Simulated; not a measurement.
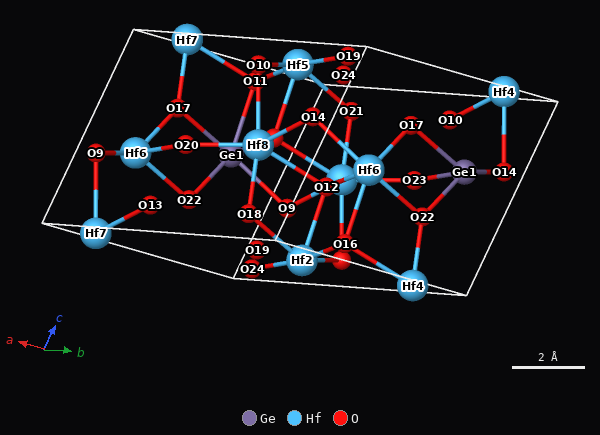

Figure 1. The starting structure (ball-and-stick view of the cell of the calculation, seen at an oblique angle; atoms are numbered from 1 in the order of the input).

**Geometry relaxation of Hf₇GeO₁₆ (part 1 of 3)**

- system: Hf₇GeO₁₆ (defect cell, 24 atoms in the cell)
- method: DFT PBE, scalar-relativistic, plane waves, PAW, no spin polarisation

The structure derives from a Materials Project entry. It belongs to a series of runs on one base structure; here: Ge_Hf, charge +0, atoms relaxed at the host's cell. Figures and captions count atoms from 1; the log counts them from 0 in places.

### Input file
```yaml
crystal:
  lattice:
    - [-4.267798545, 0.0, -5.2715316583]
    - [5.1609176765, 5.2121208592, -0.0053572389]
    - [5.1609176765, -5.2121208592, -0.0053572389]
  atoms:
    - { symbol: Ge, position: [0.2916267773, 0.0122114455, 0.5551501697] }
    - { symbol: Hf, position: [0.2916267773, 0.5122114455, 0.0551501697] }
    - { symbol: Hf, position: [0.2083732227, 0.4448498303, 0.4877885545] }
    - { symbol: Hf, position: [0.2083732227, 0.9448498303, 0.9877885545] }
    - { symbol: Hf, position: [0.7083732227, 0.4877885545, 0.9448498303] }
    - { symbol: Hf, position: [0.7083732227, 0.9877885545, 0.4448498303] }
    - { symbol: Hf, position: [0.7916267773, 0.0551501697, 0.0122114455] }
    - { symbol: Hf, position: [0.7916267773, 0.5551501697, 0.5122114455] }
    - { symbol: O, position: [0.0233518822, 0.107661001, 0.3648745544] }
    - { symbol: O, position: [0.0233518822, 0.607661001, 0.8648745544] }
    - { symbol: O, position: [0.4766481178, 0.1351254456, 0.892338999] }
    - { symbol: O, position: [0.4766481178, 0.6351254456, 0.392338999] }
    - { symbol: O, position: [0.9766481178, 0.392338999, 0.1351254456] }
    - { symbol: O, position: [0.9766481178, 0.892338999, 0.6351254456] }
    - { symbol: O, position: [0.5233518822, 0.3648745544, 0.607661001] }
    - { symbol: O, position: [0.5233518822, 0.8648745544, 0.107661001] }
    - { symbol: O, position: [0.6515814774, 0.0236745154, 0.6950267364] }
    - { symbol: O, position: [0.6515814774, 0.5236745154, 0.1950267364] }
    - { symbol: O, position: [0.8484185226, 0.8049732636, 0.9763254846] }
    - { symbol: O, position: [0.8484185226, 0.3049732636, 0.4763254846] }
    - { symbol: O, position: [0.3484185226, 0.4763254846, 0.8049732636] }
    - { symbol: O, position: [0.3484185226, 0.9763254846, 0.3049732636] }
    - { symbol: O, position: [0.1515814774, 0.6950267364, 0.5236745154] }
    - { symbol: O, position: [0.1515814774, 0.1950267364, 0.0236745154] }
  host:
    lattice:
      - [5.1609176765, 0.0, -0.0053572389]
      - [0.0, 5.2121208592, 0.0]
      - [-0.8931191315, 0.0, 5.2768888972]
    atoms:
      - { symbol: Hf, position: [0.2757348378, 0.4570612758, 0.7083732227] }
      - { symbol: Hf, position: [0.7242651622, 0.9570612758, 0.7916267773] }
      - { symbol: Hf, position: [0.7242651622, 0.5429387242, 0.2916267773] }
      - { symbol: Hf, position: [0.2757348378, 0.0429387242, 0.2083732227] }
      - { symbol: O, position: [0.4491836733, 0.7427864466, 0.9766481178] }
      - { symbol: O, position: [0.5508163267, 0.2427864466, 0.5233518822] }
      - { symbol: O, position: [0.5508163267, 0.2572135534, 0.0233518822] }
      - { symbol: O, position: [0.4491836733, 0.7572135534, 0.4766481178] }
      - { symbol: O, position: [0.0671197744, 0.3286477791, 0.3484185226] }
      - { symbol: O, position: [0.9328802256, 0.8286477791, 0.1515814774] }
      - { symbol: O, position: [0.9328802256, 0.6713522209, 0.6515814774] }
      - { symbol: O, position: [0.0671197744, 0.1713522209, 0.8484185226] }
basis:
  ecutwfc: 420
  xc_grid: 2
kpoints:
  mp_grid: { grid: [2, 2, 2], shift: [0.5, 0.5, 0.5] }
hamiltonian:
  xc: pbe
scf:
  occupations: { method: gaussian, width: 0.02 }
output:
  forces: true
  stress: false
  eigenvalues: true
  charged_corrections: { defect_position: [0.29162678, 0.01221145, 0.55515017] }
  write_density: true
  write_potential: true
  elf: true
  volumetric_format: npy
relax:
  adjacent_minimum: "off"
  f_tol: 0.03
  max_steps: 40
```

Hardware: 8 threads of Intel Xeon (Granite Rapids), 32 GiB of memory available, shared host.

Command:
```bash
dft run input.yaml --threads 8 --pin off --max-ram 16384MiB --backend cpu --events-out ev --progress --plain --runs-dir out
```

### Output
```
Engine: dft, x86_64-unknown-linux-gnu
Pseudopotentials: kind: paw
Pseudopotential: Ge, paw, valence charge 14, recommended cutoff 420 eV (normal), Ge.paw
Pseudopotential: Hf, paw, valence charge 26, recommended cutoff 420 eV (normal), Hf.paw
Pseudopotential: O, paw, valence charge 6, recommended cutoff 420 eV (normal), O.paw
Functional definition: PBE
  parameter kappa = 0.804
  parameter beta = 0.06672455060314922
  exchange = pbe_x(kappa = kappa, mu = beta*pi^2/3)
  correlation = pbe_c(beta = beta)
Crystal: 24 atoms, lattice volume = 283.840 Å³
Basis set: ecut = 420 eV, 5549 PW (Γ), exchange–correlation on 96×100×100 points (8 copies of the dense FFT grid, shifted against one another)
Bands: 176, of which v1, the nominal top of the filled ones, is band 146 counted from 1 (145 counted from 0)
Symmetry: 1 space group operations
Space group: P1 (ITA 1), of the structure as read, at distance tolerance 6.6e-5 Å
k-points: 4 of 8 (time reversal used)
Non-local potential: Ge, projectors of the file, l = 0: 2, l = 1: 2, l = 2: 3, l = 3: 1
Non-local potential: Hf, projectors of the file, l = 0: 3, l = 1: 2, l = 2: 2, l = 3: 3
Non-local potential: O, projectors of the file, l = 0: 2, l = 1: 2, l = 2: 1
PAW form: soft (Blöchl's): semilocal exchange-correlation on the pseudo side does not see the compensation charge
PAW one-centre angular grid: Ge, 590 points (default); XC on 64 Gauss nodes
PAW one-centre angular grid: Hf, 590 points (default); XC on 64 Gauss nodes
PAW one-centre angular grid: O, 110 points (default); XC on 64 Gauss nodes
Initial density: superposition of atomic densities (neutral atoms: chi_scale 0, normalization atom), corrected by the library's trained network
Initial wavefunctions: pseudopotential atomic-orbital guess
Functional: x = pbe(κ = 0.804, μ = 0.2195149727645171), c = pbe(β = 0.06672455060314922)
SCF iter   1: F=—  HF=-123459.551886 eV  |F-HF|=—  |Δ(HF+E_count)|=         —  Δρ=5.41e-3  dr2=1.17e-1  ethr=1.77e-3  ⟨swp⟩=5.5  Hψ=2091  notcnv=0  defer=87
preconditioner: auto → Resta (q_TF=auto, 2.741 Å⁻¹)  ε∞=5.1  [insulator: Δε(μ)=2.179 eV  Ē_g=18.110 eV  σ=0.020 eV  W_gap=1.00  n_scr=100 (ndim 8)  ℏωp=36.7 eV  f_vac=0.080  D(μ)=0.00/eV (n_scr^D=0)  ε∞_Penn≈5.1]
SCF iter   2: F=—  HF=-123459.530445 eV  |F-HF|=—  |Δ(HF+E_count)|=   2.14e-2  Δρ=2.92e-3  dr2=2.71e-2  ethr=3.99e-5  ⟨swp⟩=2.0  Hψ=1028  notcnv=0  defer=96
SCF iter   3: F=—  HF=-123459.525080 eV  |F-HF|=—  |Δ(HF+E_count)|=   5.37e-3  Δρ=1.25e-3  dr2=6.67e-3  ethr=9.28e-6  ⟨swp⟩=2.0  Hψ=944  notcnv=0  defer=96
SCF iter   4: F=—  HF=-123459.523779 eV  |F-HF|=—  |Δ(HF+E_count)|=   1.30e-3  Δρ=3.96e-4  dr2=4.90e-4  ethr=2.28e-6  ⟨swp⟩=2.0  Hψ=1090  notcnv=0  defer=96
SCF iter   5: F=—  HF=-123459.523739 eV  |F-HF|=—  |Δ(HF+E_count)|=   3.98e-5  Δρ=2.22e-4  dr2=1.33e-4  ethr=1.68e-7  ⟨swp⟩=2.0  Hψ=1152  notcnv=0  defer=96
SCF iter   6: F=-123459.523721 eV  HF=-123459.523725 eV  |F-HF|=3.28e-6  |Δ(HF+E_count)|=   1.41e-5  Δρ=7.08e-5  dr2=1.22e-5  ethr=7.71e-9  ⟨swp⟩=14.8  Hψ=6417  notcnv=0
SCF 1 converged in 6 iterations: F = -123459.523721 eV  dr2 = 1.22e-5
  greatest PAW one-centre occupation: 0.999 electrons in one spin orbital (limit 2), on the Hf atom at site 4 (counted from 0), in its partial waves of l = 0
relax step   1: F+E_penalty+E_count = -123459.52372137 eV  Δ(F+E_penalty+E_count) = +0.000e0 eV  max|allowed force component| = 1.270e0 eV/Å  Δτ_max = 0.0000 Å  (6 SCF iters, dr2 threshold 2.25e-5 eV, accepted)
Initial density: handed on by an earlier stage of this run
Initial wavefunctions: those handed on with the density
iter 1 solved again at ethr=3.58e-5 eV; its pass at ethr=3.10e-3 eV (dr2=1.04e-1 eV) is discarded
SCF iter   1: F=—  HF=-123459.848061 eV  |F-HF|=—  |Δ(HF+E_count)|=         —  Δρ=8.88e-3  dr2=1.03e-1  ethr=3.58e-5  ⟨swp⟩=2.0  Hψ=2120  notcnv=0  defer=96
preconditioner: auto → Resta (q_TF=auto, 2.741 Å⁻¹)  ε∞=5.1  [insulator: Δε(μ)=2.638 eV  Ē_g=18.136 eV  σ=0.020 eV  W_gap=1.00  n_scr=100 (ndim 8)  ℏωp=36.7 eV  f_vac=0.081  D(μ)=0.00/eV (n_scr^D=0)  ε∞_Penn≈5.1]
SCF iter   2: F=—  HF=-123459.833283 eV  |F-HF|=—  |Δ(HF+E_count)|=   1.48e-2  Δρ=4.43e-3  dr2=2.03e-2  ethr=3.53e-5  ⟨swp⟩=3.0  Hψ=1091  notcnv=0  defer=96
SCF iter   3: F=—  HF=-123459.832791 eV  |F-HF|=—  |Δ(HF+E_count)|=   4.93e-4  Δρ=1.56e-3  dr2=4.71e-3  ethr=6.94e-6  ⟨swp⟩=2.2  Hψ=1189  notcnv=0  defer=96
SCF iter   4: F=—  HF=-123459.832390 eV  |F-HF|=—  |Δ(HF+E_count)|=   4.01e-4  Δρ=4.01e-4  dr2=4.38e-4  ethr=1.61e-6  ⟨swp⟩=2.0  Hψ=1106  notcnv=0  defer=96
SCF iter   5: F=—  HF=-123459.832414 eV  |F-HF|=—  |Δ(HF+E_count)|=   2.47e-5  Δρ=2.23e-4  dr2=1.23e-4  ethr=1.50e-7  ⟨swp⟩=2.0  Hψ=1120  notcnv=0  defer=96
SCF iter   6: F=-123459.832397 eV  HF=-123459.832395 eV  |F-HF|=1.56e-6  |Δ(HF+E_count)|=   1.92e-5  Δρ=7.03e-5  dr2=1.19e-5  ethr=3.42e-8  ⟨swp⟩=15.5  Hψ=6559  notcnv=0
SCF 2 converged in 6 iterations: F = -123459.832397 eV  dr2 = 1.19e-5
relax step   2: F+E_penalty+E_count = -123459.83239669 eV  Δ(F+E_penalty+E_count) = -3.087e-1 eV  max|allowed force component| = 9.082e-1 eV/Å  Δτ_max = 0.0849 Å  (6 SCF iters, dr2 threshold 1.00e-4 eV, accepted)
SCF iter   1: F=—  HF=-123460.004278 eV  |F-HF|=—  |Δ(HF+E_count)|=         —  Δρ=6.30e-3  dr2=5.51e-2  ethr=1.97e-4  ⟨swp⟩=4.0  Hψ=1456  notcnv=0  defer=92
preconditioner: auto → Resta (q_TF=auto, 2.741 Å⁻¹)  ε∞=5.1  [insulator: Δε(μ)=3.063 eV  Ē_g=18.138 eV  σ=0.020 eV  W_gap=1.00  n_scr=100 (ndim 8)  ℏωp=36.7 eV  f_vac=0.081  D(μ)=0.00/eV (n_scr^D=0)  ε∞_Penn≈5.1]
SCF iter   2: F=—  HF=-123459.998812 eV  |F-HF|=—  |Δ(HF+E_count)|=   5.47e-3  Δρ=3.12e-3  dr2=1.12e-2  ethr=1.89e-5  ⟨swp⟩=2.0  Hψ=1150  notcnv=0  defer=92
SCF iter   3: F=—  HF=-123459.998955 eV  |F-HF|=—  |Δ(HF+E_count)|=   1.44e-4  Δρ=1.30e-3  dr2=3.17e-3  ethr=3.83e-6  ⟨swp⟩=2.0  Hψ=1058  notcnv=0  defer=92
SCF iter   4: F=—  HF=-123459.998867 eV  |F-HF|=—  |Δ(HF+E_count)|=   8.88e-5  Δρ=2.90e-4  dr2=1.94e-4  ethr=1.09e-6  ⟨swp⟩=2.0  Hψ=1050  notcnv=0  defer=92
SCF iter   5: F=—  HF=-123459.998872 eV  |F-HF|=—  |Δ(HF+E_count)|=   5.21e-6  Δρ=1.43e-4  dr2=4.50e-5  ethr=1.77e-8  ⟨swp⟩=15.5  Hψ=6712  notcnv=0
SCF iter   6: F=-123459.998874 eV  HF=-123459.998874 eV  |F-HF|=6.40e-7  |Δ(HF+E_count)|=   1.92e-6  Δρ=4.14e-5  dr2=4.19e-6  ethr=1.54e-8  ⟨swp⟩=11.2  Hψ=6793  notcnv=0
SCF 3 converged in 6 iterations: F = -123459.998874 eV  dr2 = 4.19e-6
  greatest PAW one-centre occupation: 0.999 electrons in one spin orbital (limit 2), on the Ge atom at site 0 (counted from 0), in its partial waves of l = 2
relax step   3: F+E_penalty+E_count = -123459.99887430 eV  Δ(F+E_penalty+E_count) = -1.665e-1 eV  max|allowed force component| = 5.899e-1 eV/Å  Δτ_max = 0.0658 Å  (6 SCF iters, dr2 threshold 5.16e-5 eV, accepted)
SCF iter   1: F=—  HF=-123460.340941 eV  |F-HF|=—  |Δ(HF+E_count)|=         —  Δρ=1.38e-2  dr2=2.79e-1  ethr=1.08e-3  ⟨swp⟩=4.0  Hψ=1506  notcnv=0  defer=93
preconditioner: auto → Resta (q_TF=auto, 2.741 Å⁻¹)  ε∞=5.1  [insulator: Δε(μ)=3.442 eV  Ē_g=18.178 eV  σ=0.020 eV  W_gap=1.00  n_scr=100 (ndim 8)  ℏωp=36.7 eV  f_vac=0.081  D(μ)=0.00/eV (n_scr^D=0)  ε∞_Penn≈5.1]
SCF iter   2: F=—  HF=-123460.309497 eV  |F-HF|=—  |Δ(HF+E_count)|=   3.14e-2  Δρ=7.22e-3  dr2=6.85e-2  ethr=9.54e-5  ⟨swp⟩=2.0  Hψ=844  notcnv=0  defer=93
SCF iter   3: F=—  HF=-123460.309538 eV  |F-HF|=—  |Δ(HF+E_count)|=   4.14e-5  Δρ=2.75e-3  dr2=1.85e-2  ethr=2.34e-5  ⟨swp⟩=2.8  Hψ=1189  notcnv=0  defer=93
SCF iter   4: F=—  HF=-123460.307448 eV  |F-HF|=—  |Δ(HF+E_count)|=   2.09e-3  Δρ=6.15e-4  dr2=9.66e-4  ethr=6.33e-6  ⟨swp⟩=2.0  Hψ=1070  notcnv=0  defer=93
SCF iter   5: F=—  HF=-123460.307624 eV  |F-HF|=—  |Δ(HF+E_count)|=   1.76e-4  Δρ=2.28e-4  dr2=1.13e-4  ethr=3.31e-7  ⟨swp⟩=2.0  Hψ=1161  notcnv=0  defer=93
SCF iter   6: F=-123460.307617 eV  HF=-123460.307619 eV  |F-HF|=1.86e-6  |Δ(HF+E_count)|=   4.77e-6  Δρ=9.98e-5  dr2=2.19e-5  ethr=3.42e-8  ⟨swp⟩=16.8  Hψ=7328  notcnv=0
SCF 4 converged in 6 iterations: F = -123460.307617 eV  dr2 = 2.19e-5
  Residual-converged pass: ⟨swp⟩=1.2  Hψ=729  notcnv=0  max |occ|·‖R‖ = 7.0e-9 eV (tolerance 1.0e-8 eV)  dr2=2.19e-5  dr2_onsite=1.09e-5  max |Δocc| = 0.0e0
relax step   4: F+E_penalty+E_count = -123460.30761730 eV  Δ(F+E_penalty+E_count) = -3.087e-1 eV  max|allowed force component| = 4.094e-1 eV/Å  Δτ_max = 0.2000 Å  (6 SCF iters, dr2 threshold 1.00e-4 eV, accepted)
SCF iter   1: F=—  HF=-123460.408107 eV  |F-HF|=—  |Δ(HF+E_count)|=         —  Δρ=1.19e-2  dr2=1.87e-1  ethr=7.89e-4  ⟨swp⟩=4.0  Hψ=1502  notcnv=0  defer=94
preconditioner: auto → Resta (q_TF=auto, 2.741 Å⁻¹)  ε∞=5.1  [insulator: Δε(μ)=3.768 eV  Ē_g=18.191 eV  σ=0.020 eV  W_gap=1.00  n_scr=100 (ndim 8)  ℏωp=36.7 eV  f_vac=0.081  D(μ)=0.00/eV (n_scr^D=0)  ε∞_Penn≈5.1]
SCF iter   2: F=—  HF=-123460.386617 eV  |F-HF|=—  |Δ(HF+E_count)|=   2.15e-2  Δρ=6.29e-3  dr2=4.92e-2  ethr=6.41e-5  ⟨swp⟩=2.0  Hψ=830  notcnv=0  defer=102
SCF iter   3: F=—  HF=-123460.386964 eV  |F-HF|=—  |Δ(HF+E_count)|=   3.47e-4  Δρ=2.15e-3  dr2=1.12e-2  ethr=1.69e-5  ⟨swp⟩=2.5  Hψ=1171  notcnv=0  defer=102
SCF iter   4: F=—  HF=-123460.385424 eV  |F-HF|=—  |Δ(HF+E_count)|=   1.54e-3  Δρ=5.45e-4  dr2=8.19e-4  ethr=3.85e-6  ⟨swp⟩=2.0  Hψ=1072  notcnv=0  defer=102
SCF iter   5: F=—  HF=-123460.385524 eV  |F-HF|=—  |Δ(HF+E_count)|=   1.00e-4  Δρ=1.62e-4  dr2=6.65e-5  ethr=2.80e-7  ⟨swp⟩=2.0  Hψ=1077  notcnv=0  defer=102
SCF iter   6: F=-123460.385525 eV  HF=-123460.385536 eV  |F-HF|=1.12e-5  |Δ(HF+E_count)|=   1.23e-5  Δρ=8.43e-5  dr2=1.69e-5  ethr=2.28e-8  ⟨swp⟩=17.8  Hψ=7774  notcnv=0
SCF 5 converged in 6 iterations: F = -123460.385525 eV  dr2 = 1.69e-5
relax step   5: F+E_penalty+E_count = -123460.38552490 eV  Δ(F+E_penalty+E_count) = -7.791e-2 eV  max|allowed force component| = 3.852e-1 eV/Å  Δτ_max = 0.1971 Å  (6 SCF iters, dr2 threshold 7.07e-5 eV, accepted)
SCF iter   1: F=—  HF=-123460.424450 eV  |F-HF|=—  |Δ(HF+E_count)|=         —  Δρ=4.60e-3  dr2=2.98e-2  ethr=5.99e-5  ⟨swp⟩=4.0  Hψ=1386  notcnv=0  defer=102
preconditioner: auto → Resta (q_TF=auto, 2.741 Å⁻¹)  ε∞=5.1  [insulator: Δε(μ)=3.680 eV  Ē_g=18.179 eV  σ=0.020 eV  W_gap=1.00  n_scr=100 (ndim 8)  ℏωp=36.7 eV  f_vac=0.081  D(μ)=0.00/eV (n_scr^D=0)  ε∞_Penn≈5.1]
SCF iter   2: F=—  HF=-123460.419498 eV  |F-HF|=—  |Δ(HF+E_count)|=   4.95e-3  Δρ=2.27e-3  dr2=6.11e-3  ethr=1.02e-5  ⟨swp⟩=2.0  Hψ=830  notcnv=0  defer=102
SCF iter   3: F=—  HF=-123460.418950 eV  |F-HF|=—  |Δ(HF+E_count)|=   5.48e-4  Δρ=8.00e-4  dr2=1.19e-3  ethr=2.09e-6  ⟨swp⟩=2.0  Hψ=1176  notcnv=0  defer=102
SCF iter   4: F=—  HF=-123460.418819 eV  |F-HF|=—  |Δ(HF+E_count)|=   1.32e-4  Δρ=1.99e-4  dr2=1.02e-4  ethr=4.07e-7  ⟨swp⟩=2.0  Hψ=1042  notcnv=0  defer=102
SCF iter   5: F=-123460.418820 eV  HF=-123460.418833 eV  |F-HF|=1.27e-5  |Δ(HF+E_count)|=   1.40e-5  Δρ=6.60e-5  dr2=1.27e-5  ethr=2.45e-8  ⟨swp⟩=15.2  Hψ=6696  notcnv=0
SCF 6 converged in 5 iterations: F = -123460.418820 eV  dr2 = 1.27e-5
relax step   6: F+E_penalty+E_count = -123460.41881987 eV  Δ(F+E_penalty+E_count) = -3.329e-2 eV  max|allowed force component| = 8.274e-2 eV/Å  Δτ_max = 0.0393 Å  (5 SCF iters, dr2 threshold 7.15e-5 eV, accepted)
SCF iter   1: F=—  HF=-123460.420439 eV  |F-HF|=—  |Δ(HF+E_count)|=         —  Δρ=9.70e-4  dr2=1.31e-3  ethr=3.29e-6  ⟨swp⟩=2.0  Hψ=1314  notcnv=0  defer=102
preconditioner: auto → Resta (q_TF=auto, 2.741 Å⁻¹)  ε∞=5.1  [insulator: Δε(μ)=3.663 eV  Ē_g=18.178 eV  σ=0.020 eV  W_gap=1.00  n_scr=100 (ndim 8)  ℏωp=36.7 eV  f_vac=0.081  D(μ)=0.00/eV (n_scr^D=0)  ε∞_Penn≈5.1]
SCF iter   2: F=—  HF=-123460.420174 eV  |F-HF|=—  |Δ(HF+E_count)|=   2.65e-4  Δρ=4.84e-4  dr2=2.94e-4  ethr=4.50e-7  ⟨swp⟩=1.0  Hψ=812  notcnv=0  defer=102
SCF iter   3: F=—  HF=-123460.420132 eV  |F-HF|=—  |Δ(HF+E_count)|=   4.17e-5  Δρ=1.39e-4  dr2=3.66e-5  ethr=1.01e-7  ⟨swp⟩=2.0  Hψ=1158  notcnv=0  defer=102
SCF iter   4: F=—  HF=-123460.420055 eV  |F-HF|=—  |Δ(HF+E_count)|=   7.73e-5  Δρ=4.07e-5  dr2=4.29e-6  ethr=1.25e-8  ⟨swp⟩=2.0  Hψ=1166  notcnv=0  defer=102
SCF iter   5: F=—  HF=-123460.420056 eV  |F-HF|=—  |Δ(HF+E_count)|=   3.90e-7  Δρ=1.65e-5  dr2=8.18e-7  ethr=1.47e-9  ⟨swp⟩=2.0  Hψ=1166  notcnv=0  defer=102
SCF iter   6: F=—  HF=-123460.420055 eV  |F-HF|=—  |Δ(HF+E_count)|=   5.88e-8  Δρ=7.15e-6  dr2=1.40e-7  ethr=2.80e-10  ⟨swp⟩=2.0  Hψ=1166  notcnv=0  defer=102
SCF iter   7: F=-123460.420056 eV  HF=-123460.420056 eV  |F-HF|=1.41e-9  |Δ(HF+E_count)|=   5.69e-8  Δρ=2.21e-6  dr2=1.45e-8  ethr=3.42e-11  ⟨swp⟩=13.5  Hψ=5257  notcnv=0
SCF 7 converged in 7 iterations: F = -123460.420056 eV  dr2 = 1.45e-8
relax step   7: F+E_penalty+E_count = -123460.42005556 eV  Δ(F+E_penalty+E_count) = -1.236e-3 eV  max|allowed force component| = 1.507e-2 eV/Å  Δτ_max = 0.0055 Å  (7 SCF iters, accepted)
```

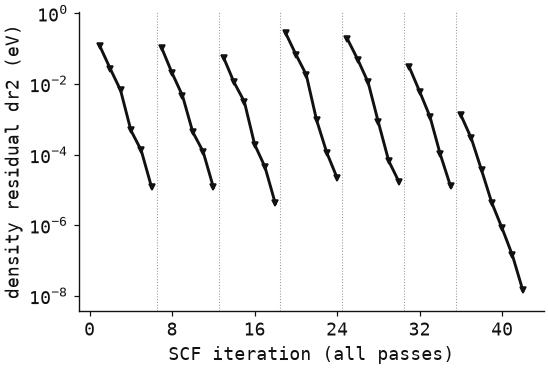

Figure 2. Convergence of the self-consistent field: density residual dr2 against the SCF iteration. The dotted lines part the SCF passes of the relaxation: geometry steps, rejected trials and re-solves on a re-selected basis. The 7 passes take 5 to 7 iterations each, 42 in all.

The PBE relaxation behind this (24 atoms in its input) took 19 s on 8 threads of Intel Xeon 6975P-C (Granite Rapids). The machine was shared with other jobs. The program was a development build.
